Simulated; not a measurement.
# A sum rule for CdTe

CdTe in the cubic space group F4̄3m, with a = 6.410 Å. The response was computed with PBE and spin–orbit coupling, for independent particles, on a mesh of 8 × 8 × 8 k-points, with Gaussian lines of 0.17 eV full width.

All transitions between bands add to the electrons' share of the dielectric constant, ε∞, each weighted by the inverse of its energy.

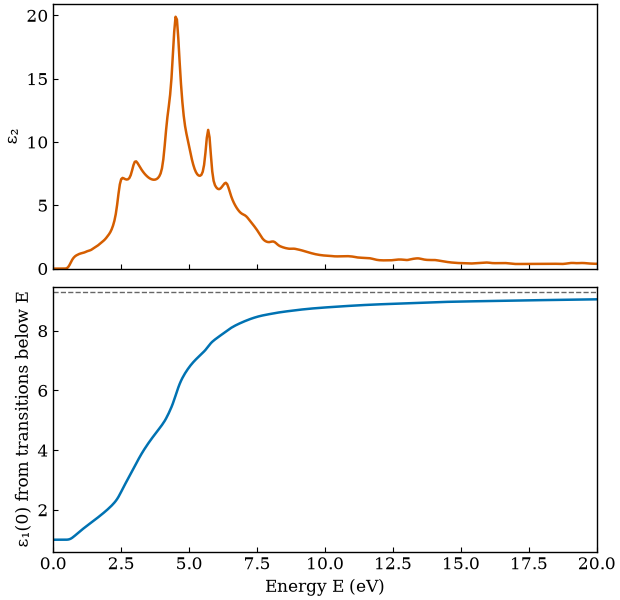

The lower curve adds up the transitions by ε₁(0) = 1 + (2/π) ∫ ε₂(E)/E dE, from zero to the energy on the axis. The dashed line marks where the run's own curve of ε₁ starts, 9.30. Half of what exceeds 1 is reached at 4.2 eV; transitions above 8 eV add 0.73. The integral ends at 9.05, so a small part comes from transitions beyond the plot. Weighted with E instead of 1/E, the same integral counts electrons: up to 20 eV it comes to 9.7 electrons for each CdTe.

Local fields, left out here, as a rule lower ε∞. Excitons are missing, so measured absorption is stronger near its onset. PBE as a rule gives too small a gap, and with it too large a dielectric constant.

Measured cost: 79 s on 4 threads of AMD EPYC 7R43 (Zen 3), shared host (SCF and optical response, PBE, spin-orbit, CdTe, 2 atoms, k-mesh 6×6×6, cutoff 420 eV, dense mesh 8×8×8).
